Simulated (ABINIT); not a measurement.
# C: electron bands

Diamond (C) in the cubic space group Fd3̄m; a = 3.567 Å. The plot shows bands calculated in ABINIT with the LDA functional (a plane-wave cutoff of 1007 eV). Dots are the computed points. Zero is the top of the valence band.

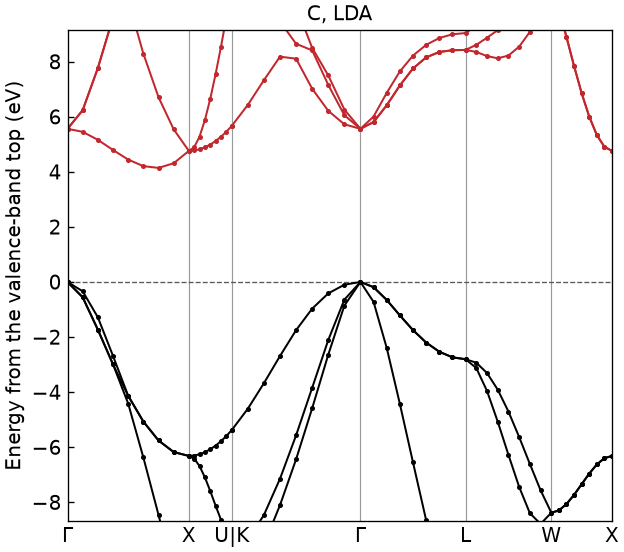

Along this path the valence-band top lies at Γ and the conduction-band bottom between X and Γ (about 25 % of the way from X). That makes an indirect gap of 4.14 eV. Vertical transitions start at 5.56 eV, at Γ. LDA as a rule gives too small a gap, so the measured one is probably larger.

Wall times in the study that this comes from, which may hold more runs than are used here (ABINIT, LDA, C, 2 atoms, cutoff 37 Ha), all on 4 MPI ranks of Arm Neoverse V2, shared host:

| run | k-mesh | wall time |
| --- | --- | --- |
| SCF | 10×10×10 | 3 s |
| bands | – | 2.4 s |

Each time is that of one step. Some steps read the files of earlier runs, which need not all be listed here.
